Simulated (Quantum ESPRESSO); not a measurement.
# Band extrema and thermoelectric coefficients of BAs, part 4 of 6

Wanted: the gap, valleys, effective masses and constant-relaxation-time transport of BAs.

Quantum ESPRESSO 7.5; DFT LDA, scalar-relativistic, plane waves, GBRV ultrasoft pseudopotentials.

So far. Step 2 (A first look on a coarse mesh): The cell starts stretched (-5.9 GPa), and the mesh shows a gap of 1.08 eV. Step 4 (Ground state): At this level the gap is 1.08 eV on the k-mesh of the self-consistent run, which can miss the band edges. The relaxed cell has a = 3.341, c = 5.531 Å (conventional setting).

## 5. Band mesh and path

Transport needs the bands over the whole zone. They are solved at fixed density on 24×24×10 points, with empty bands.

nscf.in

```
&CONTROL
  verbosity = 'high'
  calculation = 'nscf'
  prefix      = 'x'
  outdir      = './tmp'
  pseudo_dir  = './pseudo'
/
&SYSTEM
  nbnd = 18
  ibrav       = 0
  nat         = 4
  ntyp        = 2
  ecutwfc     = 40.0
  ecutrho     = 240.0
  occupations = 'fixed'
/
&ELECTRONS
  diago_full_acc = .true.
  diago_thr_init = 1.0d-9
  conv_thr         = 1.0d-12
  mixing_beta      = 0.7
  electron_maxstep = 100
/
ATOMIC_SPECIES
 B      10.8100  B.upf
 As     74.9216  As.upf
CELL_PARAMETERS angstrom
     3.340624229    0.000000000    0.000000000
    -1.670312115    2.893065447    0.000000000
     0.000000000    0.000000000    5.531452361
ATOMIC_POSITIONS crystal
 B      0.333333333   0.666666667   0.374548370
 B      0.666666667   0.333333333   0.874548370
 As     0.333333333   0.666666667   0.000450630
 As     0.666666667   0.333333333   0.500450630
K_POINTS automatic
 24 24 10 0 0 0
```

The run is started by

```console
$ OMP_NUM_THREADS=1 mpirun -n 4 pw.x -nk 4 -in nscf.in > nscf.out
```

Output:

```text
[banner, memory and clock lines left out]
Program PWSCF v.7.5

     Atomic positions and unit cell read from directory:
     ./tmp/x.save/

     Message from routine setup:
     using ibrav=0 with symmetry is DISCOURAGED, use correct ibrav instead

     G-vector sticks info

     bravais-lattice index     =            0
     lattice parameter (alat)  =       6.3129  a.u.
     unit-cell volume          =     360.7627 (a.u.)^3
     number of atoms/cell      =            4
     number of atomic types    =            2
     number of electrons       =        16.00
     number of Kohn-Sham states=           18
     kinetic-energy cutoff     =      40.0000  Ry
     charge density cutoff     =     240.0000  Ry
     Exchange-correlation= SLA  PZ   NOGX NOGC
                           (   1   1   0   0   0   0   0)

     celldm(1)=   6.312865  celldm(2)=   0.000000  celldm(3)=   0.000000
     celldm(4)=   0.000000  celldm(5)=   0.000000  celldm(6)=   0.000000

     crystal axes: (cart. coord. in units of alat)
               a(1) = (   1.000000   0.000000   0.000000 )
               a(2) = (  -0.500000   0.866025   0.000000 )
               a(3) = (   0.000000   0.000000   1.655814 )

     reciprocal axes: (cart. coord. in units 2 pi/alat)
               b(1) = (  1.000000  0.577350 -0.000000 )
               b(2) = (  0.000000  1.154701  0.000000 )
               b(3) = (  0.000000 -0.000000  0.603933 )

     PseudoPot. # 1 for B  read from file:
     ./pseudo/B.upf
     Pseudo is Ultrasoft + core correction, Zval =  3.0
     Using radial grid of  781 points,  4 beta functions with:
                l(1) =   0
                l(2) =   0
                l(3) =   1
                l(4) =   1
     Q(r) pseudized with  8 coefficients,  rinner =    1.100   1.100   1.100

     PseudoPot. # 2 for As read from file:
     ./pseudo/As.upf
     Pseudo is Ultrasoft + core correction, Zval =  5.0
     Using radial grid of  875 points,  6 beta functions with:
                l(1) =   0
                l(2) =   0
                l(3) =   1
                l(4) =   1
                l(5) =   2
                l(6) =   2
     Q(r) pseudized with  8 coefficients,  rinner =    1.300   1.300   1.300
                                                       1.300   1.300

     atomic species   valence    mass     pseudopotential
     B                 3.00    10.81000     B ( 1.00)
     As                5.00    74.92160     As( 1.00)

     12 Sym. Ops. (no inversion) found ( 6 have fractional translation)

   Cartesian axes

     site n.     atom                  positions (alat units)
         1        B      tau(   1) = (  -0.0000000   0.5773503   0.6201824  )
         2        B      tau(   2) = (   0.5000000   0.2886751   1.4480894  )
         3        As     tau(   3) = (  -0.0000000   0.5773503   0.0007462  )
         4        As     tau(   4) = (   0.5000000   0.2886751   0.8286532  )

   Crystallographic axes

     site n.     atom                  positions (cryst. coord.)
         1        B      tau(   1) = (  0.3333333  0.6666667  0.3745484  )
         2        B      tau(   2) = (  0.6666667  0.3333333  0.8745484  )
         3        As     tau(   3) = (  0.3333333  0.6666667  0.0004506  )
         4        As     tau(   4) = (  0.6666667  0.3333333  0.5004506  )

     number of k points=   366
                       cart. coord. in units 2pi/alat
        k(    1) = (   0.0000000   0.0000000   0.0000000), wk =   0.0003472
        k(    2) = (   0.0000000   0.0000000   0.0603933), wk =   0.0006944
        k(    3) = (   0.0000000   0.0000000   0.1207865), wk =   0.0006944
        k(    4) = (   0.0000000   0.0000000   0.1811798), wk =   0.0006944
        k(    5) = (   0.0000000   0.0000000   0.2415730), wk =   0.0006944
        k(    6) = (   0.0000000   0.0000000  -0.3019663), wk =   0.0003472
        [...]

                       cryst. coord.
        k(    1) = (   0.0000000   0.0000000   0.0000000), wk =   0.0003472
        k(    2) = (   0.0000000   0.0000000   0.1000000), wk =   0.0006944
        k(    3) = (   0.0000000   0.0000000   0.2000000), wk =   0.0006944
        k(    4) = (   0.0000000   0.0000000   0.3000000), wk =   0.0006944
        k(    5) = (   0.0000000   0.0000000   0.4000000), wk =   0.0006944
        k(    6) = (   0.0000000   0.0000000  -0.5000000), wk =   0.0003472
        [...]

     Dense  grid:    22647 G-vectors     FFT dimensions: (  32,  32,  54)

     Smooth grid:    12325 G-vectors     FFT dimensions: (  25,  25,  48)

     Dynamical RAM for                 wfc:       0.42 MB

     Dynamical RAM for     wfc (w. buffer):       0.42 MB

     Dynamical RAM for           str. fact:       0.69 MB

     Dynamical RAM for           local pot:       0.00 MB

     Dynamical RAM for          nlocal pot:       1.22 MB

     Dynamical RAM for                qrad:       2.49 MB

     Dynamical RAM for          rho,v,vnew:       2.30 MB

     Dynamical RAM for           G-vectors:       1.39 MB

     Dynamical RAM for          h,s,v(r/c):       0.06 MB

     Dynamical RAM for          <psi|beta>:       0.01 MB

     Dynamical RAM for                 psi:       0.85 MB

     Dynamical RAM for                hpsi:       0.85 MB

     Dynamical RAM for                spsi:       0.85 MB

     Dynamical RAM for      wfcinit/wfcrot:       0.85 MB

     Dynamical RAM for           addusdens:      16.50 MB

     The potential is recalculated from file :
     ./tmp/x.save/charge-density

     Starting wfcs are   16 randomized atomic wfcs +    2 random wfcs

     Band Structure Calculation
     Davidson diagonalization with overlap

     Computing kpt #:     1  of    92 on this pool

     Computing kpt #:     2  of    92 on this pool

     Computing kpt #:     3  of    92 on this pool

     Computing kpt #:     4  of    92 on this pool

     Computing kpt #:     5  of    92 on this pool

     Computing kpt #:     6  of    92 on this pool

     Computing kpt #:     7  of    92 on this pool

     Computing kpt #:     8  of    92 on this pool

     Computing kpt #:     9  of    92 on this pool

     Computing kpt #:    10  of    92 on this pool

     Computing kpt #:    11  of    92 on this pool

     Computing kpt #:    12  of    92 on this pool

     Computing kpt #:    13  of    92 on this pool

     Computing kpt #:    14  of    92 on this pool

     Computing kpt #:    15  of    92 on this pool

     Computing kpt #:    16  of    92 on this pool

[...]
Computing kpt #:    85  of    92 on this pool

     Computing kpt #:    86  of    92 on this pool

     Computing kpt #:    87  of    92 on this pool

     Computing kpt #:    88  of    92 on this pool

     Computing kpt #:    89  of    92 on this pool

     Computing kpt #:    90  of    92 on this pool

     Computing kpt #:    91  of    92 on this pool

     Computing kpt #:    92  of    92 on this pool

     ethr =  1.00E-09,  avg # of iterations = 50.1

     End of band structure calculation

          k = 0.0000 0.0000 0.0000 (  1521 PWs)   bands (ev):

    -6.9553  -4.1094  -0.2811   6.7501   6.7501   8.4792   8.8747   8.8747
    11.1497  11.5978  11.5978  11.9757  14.1845  14.6425  14.6425  17.6073
    18.8184  18.8184

          k = 0.0000 0.0000 0.0604 (  1539 PWs)   bands (ev):

    -6.9143  -4.2629  -0.0456   6.7855   6.7855   8.0602   8.7845   8.7845
    11.1784  11.6861  11.6861  12.1569  14.2962  14.5448  14.5448  17.6720
    18.9481  18.9481

          k = 0.0000 0.0000 0.1208 (  1569 PWs)   bands (ev):

    -6.7918  -4.6364   0.5729   6.8909   6.8909   7.0997   8.5493   8.5493
    11.2637  11.9213  11.9213  12.3402  14.2796  14.2796  14.7319  17.8495
    18.8400  19.3303

          k = 0.0000 0.0000 0.1812 (  1551 PWs)   bands (ev):

    -6.5893  -5.0921   1.4336   5.9426   7.0630   7.0630   8.2365   8.2365
    11.4033  12.2500  12.2500  12.2704  13.9071  13.9071  15.4773  18.1207
    18.4119  19.9459

     [... levels at further points cut ...]
          k = 0.3333 0.5774-0.3020 (  1524 PWs)   bands (ev):

    -2.9474  -2.9474   0.2836   0.2836   2.5994   2.5994   5.9977   5.9977
    11.6369  11.6369  13.6951  13.6951  16.2584  16.2584  18.2247  18.2247
    18.5828  18.5828

     highest occupied, lowest unoccupied level (ev):     8.8747    9.9178

     XML data file, pseudopotentials, collected wavefunctions
```

Elapsed: 30 s, on 4 MPI ranks of Intel Xeon Platinum 8488C (Sapphire Rapids), shared host; peak memory 0.08 GiB; 2 min of CPU time.

This step gave:

- gap on the band mesh: 1.043 eV

## 6. Bands along a path

Eigenvalues along a path through the zone show the dispersion between the points of the mesh.

A path through the symmetry points, for the eye.

bands.in, as its differences from nscf.in of step 5:

```diff
@@ -2,3 +2,3 @@
   verbosity = 'high'
-  calculation = 'nscf'
+  calculation = 'bands'
   prefix      = 'x'
@@ -35,3 +35,12 @@
  As     0.666666667   0.333333333   0.500450630
-K_POINTS automatic
- 24 24 10 0 0 0
+K_POINTS crystal
+ 75
+   0.000000000  0.000000000  0.000000000 1
+   0.062500000  0.000000000  0.000000000 1
+   0.125000000  0.000000000  0.000000000 1
+   0.187500000  0.000000000  0.000000000 1
+   0.250000000  0.000000000  0.000000000 1
+   0.312500000  0.000000000  0.000000000 1
+   0.375000000  0.000000000  0.000000000 1
+   0.437500000  0.000000000  0.000000000 1
+      [... 67 more points cut here ...]
```

The run is started by

```console
$ OMP_NUM_THREADS=1 mpirun -n 4 pw.x -nk 4 -in bands.in > bands.out
```

Output:

```text
[banner, memory and clock lines left out]
Program PWSCF v.7.5

     Atomic positions and unit cell read from directory:
     ./tmp/x.save/

     Message from routine setup:
     using ibrav=0 with symmetry is DISCOURAGED, use correct ibrav instead

     G-vector sticks info

     bravais-lattice index     =            0
     lattice parameter (alat)  =       6.3129  a.u.
     unit-cell volume          =     360.7627 (a.u.)^3
     number of atoms/cell      =            4
     number of atomic types    =            2
     number of electrons       =        16.00
     number of Kohn-Sham states=           18
     kinetic-energy cutoff     =      40.0000  Ry
     charge density cutoff     =     240.0000  Ry
     Exchange-correlation= SLA  PZ   NOGX NOGC
                           (   1   1   0   0   0   0   0)

     celldm(1)=   6.312865  celldm(2)=   0.000000  celldm(3)=   0.000000
     celldm(4)=   0.000000  celldm(5)=   0.000000  celldm(6)=   0.000000

     crystal axes: (cart. coord. in units of alat)
               a(1) = (   1.000000   0.000000   0.000000 )
               a(2) = (  -0.500000   0.866025   0.000000 )
               a(3) = (   0.000000   0.000000   1.655814 )

     reciprocal axes: (cart. coord. in units 2 pi/alat)
               b(1) = (  1.000000  0.577350 -0.000000 )
               b(2) = (  0.000000  1.154701  0.000000 )
               b(3) = (  0.000000 -0.000000  0.603933 )

     PseudoPot. # 1 for B  read from file:
     ./pseudo/B.upf
     Pseudo is Ultrasoft + core correction, Zval =  3.0
     Using radial grid of  781 points,  4 beta functions with:
                l(1) =   0
                l(2) =   0
                l(3) =   1
                l(4) =   1
     Q(r) pseudized with  8 coefficients,  rinner =    1.100   1.100   1.100

     PseudoPot. # 2 for As read from file:
     ./pseudo/As.upf
     Pseudo is Ultrasoft + core correction, Zval =  5.0
     Using radial grid of  875 points,  6 beta functions with:
                l(1) =   0
                l(2) =   0
                l(3) =   1
                l(4) =   1
                l(5) =   2
                l(6) =   2
     Q(r) pseudized with  8 coefficients,  rinner =    1.300   1.300   1.300
                                                       1.300   1.300

     atomic species   valence    mass     pseudopotential
     B                 3.00    10.81000     B ( 1.00)
     As                5.00    74.92160     As( 1.00)

     12 Sym. Ops. (no inversion) found ( 6 have fractional translation)

   Cartesian axes

     site n.     atom                  positions (alat units)
         1        B      tau(   1) = (  -0.0000000   0.5773503   0.6201824  )
         2        B      tau(   2) = (   0.5000000   0.2886751   1.4480894  )
         3        As     tau(   3) = (  -0.0000000   0.5773503   0.0007462  )
         4        As     tau(   4) = (   0.5000000   0.2886751   0.8286532  )

   Crystallographic axes

     site n.     atom                  positions (cryst. coord.)
         1        B      tau(   1) = (  0.3333333  0.6666667  0.3745484  )
         2        B      tau(   2) = (  0.6666667  0.3333333  0.8745484  )
         3        As     tau(   3) = (  0.3333333  0.6666667  0.0004506  )
         4        As     tau(   4) = (  0.6666667  0.3333333  0.5004506  )

     number of k points=    75
                       cart. coord. in units 2pi/alat
        k(    1) = (   0.0000000   0.0000000   0.0000000), wk =   0.0266667
        k(    2) = (   0.0625000   0.0360844   0.0000000), wk =   0.0266667
        k(    3) = (   0.1250000   0.0721688   0.0000000), wk =   0.0266667
        k(    4) = (   0.1875000   0.1082532   0.0000000), wk =   0.0266667
        k(    5) = (   0.2500000   0.1443376   0.0000000), wk =   0.0266667
        k(    6) = (   0.3125000   0.1804220   0.0000000), wk =   0.0266667
        [...]

                       cryst. coord.
        k(    1) = (   0.0000000   0.0000000   0.0000000), wk =   0.0266667
        k(    2) = (   0.0625000   0.0000000   0.0000000), wk =   0.0266667
        k(    3) = (   0.1250000   0.0000000   0.0000000), wk =   0.0266667
        k(    4) = (   0.1875000   0.0000000   0.0000000), wk =   0.0266667
        k(    5) = (   0.2500000   0.0000000   0.0000000), wk =   0.0266667
        k(    6) = (   0.3125000   0.0000000   0.0000000), wk =   0.0266667
        [...]

     Dense  grid:    22647 G-vectors     FFT dimensions: (  32,  32,  54)

     Smooth grid:    12325 G-vectors     FFT dimensions: (  25,  25,  48)

     Dynamical RAM for                 wfc:       0.42 MB

     Dynamical RAM for     wfc (w. buffer):       0.42 MB

     Dynamical RAM for           str. fact:       0.69 MB

     Dynamical RAM for           local pot:       0.00 MB

     Dynamical RAM for          nlocal pot:       1.22 MB

     Dynamical RAM for                qrad:       2.49 MB

     Dynamical RAM for          rho,v,vnew:       2.30 MB

     Dynamical RAM for           G-vectors:       1.39 MB

     Dynamical RAM for          h,s,v(r/c):       0.06 MB

     Dynamical RAM for          <psi|beta>:       0.01 MB

     Dynamical RAM for                 psi:       0.85 MB

     Dynamical RAM for                hpsi:       0.85 MB

     Dynamical RAM for                spsi:       0.85 MB

     Dynamical RAM for      wfcinit/wfcrot:       0.85 MB

     Dynamical RAM for           addusdens:      16.50 MB

     The potential is recalculated from file :
     ./tmp/x.save/charge-density

     Starting wfcs are   16 randomized atomic wfcs +    2 random wfcs

     Band Structure Calculation
     Davidson diagonalization with overlap

     Computing kpt #:     1  of    19 on this pool

     Computing kpt #:     2  of    19 on this pool

     Computing kpt #:     3  of    19 on this pool

     Computing kpt #:     4  of    19 on this pool

     Computing kpt #:     5  of    19 on this pool

     Computing kpt #:     6  of    19 on this pool

     Computing kpt #:     7  of    19 on this pool

     Computing kpt #:     8  of    19 on this pool

     Computing kpt #:     9  of    19 on this pool

     Computing kpt #:    10  of    19 on this pool

     Computing kpt #:    11  of    19 on this pool

     Computing kpt #:    12  of    19 on this pool

     Computing kpt #:    13  of    19 on this pool

     Computing kpt #:    14  of    19 on this pool

     Computing kpt #:    15  of    19 on this pool

     Computing kpt #:    16  of    19 on this pool

     Computing kpt #:    17  of    19 on this pool

     Computing kpt #:    18  of    19 on this pool

     Computing kpt #:    19  of    19 on this pool

     ethr =  1.00E-09,  avg # of iterations = 48.7

     End of band structure calculation

          k = 0.0000 0.0000 0.0000 (  1521 PWs)   bands (ev):

    -6.9553  -4.1094  -0.2811   6.7501   6.7501   8.4792   8.8747   8.8747
    11.1497  11.5978  11.5978  11.9757  14.1845  14.6425  14.6425  17.6073
    18.8184  18.8184

          k = 0.0625 0.0361 0.0000 (  1541 PWs)   bands (ev):

    -6.8968  -4.0570  -0.2306   6.2857   6.6094   8.3753   8.4738   8.7481
    11.3108  11.7373  11.7855  12.0542  14.3557  14.7864  14.8714  17.7111
    18.3137  18.6731

          k = 0.1250 0.0722 0.0000 (  1557 PWs)   bands (ev):

    -6.7224  -3.9023  -0.0827   5.2489   6.2586   7.5052   8.0817   8.4257
    11.0876  12.2344  12.2520  12.6302  14.2002  15.4919  15.6292  16.9585
    18.4486  18.5881

          k = 0.1875 0.1083 0.0000 (  1553 PWs)   bands (ev):

    -6.4348  -3.6537   0.1479   4.0599   5.8253   6.3162   7.6100   8.0181
    10.8141  12.4982  12.7896  13.3640  14.0716  16.1529  16.3680  16.8538
    18.1895  18.4508

     [... levels at further points cut ...]
          k = 0.3333 0.5774 0.0000 (  1524 PWs)   bands (ev):

    -3.1334  -3.1334   1.3657   1.3657   1.6124   3.9518   3.9518   4.1931
    10.0481  15.1034  15.1034  16.4725  16.4725  16.5808  17.6783  17.6783
    19.2429  19.2429

     XML data file, pseudopotentials, collected wavefunctions
```

Wall time 7.6 s (4 MPI ranks); peak memory 0.08 GiB.

Electronic bands along the path, in eV, zero at the Fermi or highest occupied level of the dense run; v1 is the highest filled band, c1 the lowest empty one:

| point | v4 | v3 | v2 | v1 | c1 | c2 | c3 | c4 |
| --- | --- | --- | --- | --- | --- | --- | --- | --- |
| Γ | -2.12 | -0.40 | 0.00 | 0.00 | 2.27 | 2.72 | 2.72 | 3.10 |
| M | -6.30 | -4.33 | -4.11 | -2.09 | 1.04 | 3.71 | 4.17 | 4.58 |
| K | -7.26 | -4.92 | -4.92 | -4.68 | 1.17 | 6.23 | 6.23 | 7.60 |
| Γ | -2.12 | -0.40 | 0.00 | 0.00 | 2.27 | 2.72 | 2.72 | 3.10 |
| A | -1.29 | -1.29 | -1.29 | -1.29 | 2.94 | 2.94 | 4.18 | 4.18 |
| L | -3.44 | -3.44 | -3.38 | -3.38 | 1.73 | 1.73 | 2.73 | 2.73 |
| H | -6.28 | -6.28 | -2.88 | -2.88 | 2.76 | 2.76 | 4.82 | 4.82 |
| A | -1.29 | -1.29 | -1.29 | -1.29 | 2.94 | 2.94 | 4.18 | 4.18 |
| jump to L | -3.44 | -3.44 | -3.38 | -3.38 | 1.73 | 1.73 | 2.73 | 2.73 |
| M | -6.30 | -4.33 | -4.11 | -2.09 | 1.04 | 3.71 | 4.17 | 4.58 |
| jump to H | -6.28 | -6.28 | -2.88 | -2.88 | 2.76 | 2.76 | 4.82 | 4.82 |
| K | -7.26 | -4.92 | -4.92 | -4.68 | 1.17 | 6.23 | 6.23 | 7.60 |

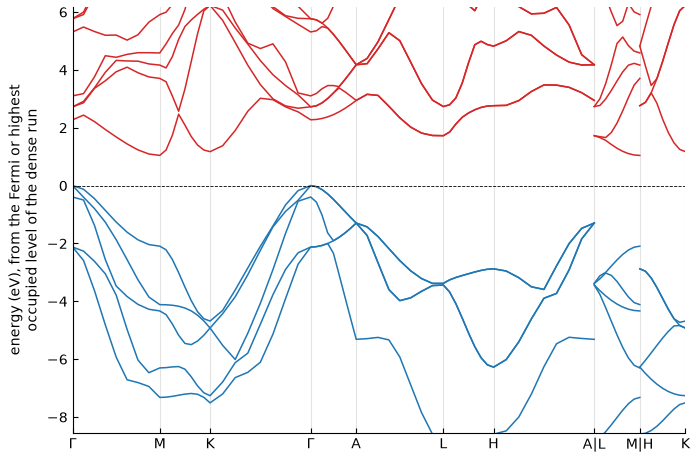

Electronic bands along the path; lines of filled and empty bands in two colours.

The path shows an indirect gap of 1.04 eV (valence top at Γ, conduction bottom at M). The least direct gap is 2.27 eV.

[end of part 4 of 6]

[Launcher and loader lines and one remark on files are left out of these logs.]

[Logs are printed without paths, hosts, clocks, repeated set-up lines and the standing remarks that a program may print on its own settings, such as how far it seeks lower states.]

[Hosts, paths, dates, database ids (printed as entryN), source tags and the programs' standing remarks are cut or masked in the printed files.]
